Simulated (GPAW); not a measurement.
# A resonance of the S K edge of MoS2 (R3m) against bond length

The cell was scaled uniformly, with the atoms at fixed fractional places, and the S K spectrum of atom 2 (3 Mo at 2.39 Å (pyramidal, site symmetry 3m) at V × 1) was computed each time (GPAW, PBE, full core hole (charged cell), 9-atom cell with 5.5 Å between holes, 5×5×4 k points, dipole transitions, Gaussian full width 0.9 eV up to 4 eV, rising linearly to 3.5 eV at 25 eV). One of the maxima over 12 eV that can be followed through the series is drawn at random; its energy counts from each run's own zero, the lowest empty level, and is refined by a parabola through three grid points.

| volume | nearest distance R (Å) | maximum (eV) |
| --- | --- | --- |
| V × 0.94 | 2.341 | ? |
| V × 0.97 | 2.366 | 20.19 |
| V × 1 | 2.390 | 19.98 |
| V × 1.03 | 2.414 | 19.80 |
| V × 1.06 | 2.437 | 19.64 |

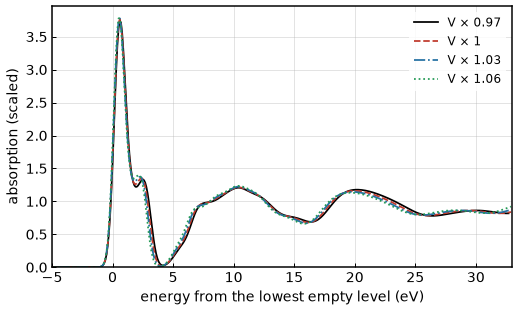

The spectra of the runs whose value is given.

A scattering resonance should follow E = a + b/R². Fit this to the given rows and predict the maximum at V × 0.94.

With x = 1/R²: 0.17864, 0.17507, 0.17160 and 0.16838 Å⁻², mean 0.17342; the mean of E is 19.902 eV. Σ(x − x̄)(E − Ē) = 0.003138 and Σ(x − x̄)² = 5.868e-05, so b = 53.5 eV Å² and a = 19.902 − 53.5 × 0.17342 = 10.63 eV. The line passes the given rows within 0.01 eV. At R = 2.341 Å, x = 0.18247 and E = 20.39 eV. The run gives 20.44 eV: the extrapolation misses by -0.05 eV, against a total move of 0.80 eV over the series. The offset a shouldn't be read as the rule's energy origin: the zero itself moves with volume. Over so small a range of R any smooth trend fits this form. The crystal has 2 inequivalent S sites and not all are shown here, while a measurement adds them all. The holes are only 5.5 Å apart, so the shape is probably not converged with cell size; no larger cell was run here.

Wall times in the study that this comes from, which may hold more runs than are used here (GPAW, PBE, MoS2, cutoff 430 eV), all on 4 MPI ranks of Intel Xeon Platinum 8581C at 2.30GHz (Emerald Rapids), shared host:

| run | atoms | k-mesh | spectrum's k-mesh | empty bands | core hole | wall time |
| --- | --- | --- | --- | --- | --- | --- |
| SCF | 3 | 9×9×9 | – | – | – | 31 s |
| core-level spectrum | 9 | 4×4×3 | 5×5×4 | 113 | FCH | 80 s |
| core-level spectrum | 9 | 4×4×3 | 5×5×4 | 107 | FCH | 74 s |
| core-level spectrum | 9 | 4×4×3 | 5×5×4 | 110 | FCH | 76 s |
| core-level spectrum | 9 | 4×4×3 | 5×5×4 | 116 | FCH | 80 s |
| core-level spectrum | 9 | 4×4×3 | 5×5×4 | 118 | FCH | 83 s |

[Hosts, paths, dates, database ids (printed as entryN), source tags and the programs' standing remarks are cut or masked in the printed files.]

[Lists of maxima count a maximum above −3 eV only where it reaches 4 % of the highest in the window and stands out from its surroundings by 2 % of it (1.5 % where it reaches 55 %); shoulders and weaker maxima are passed over, and of the rest the first, up to two pre-edge ones and the few strongest are named.]
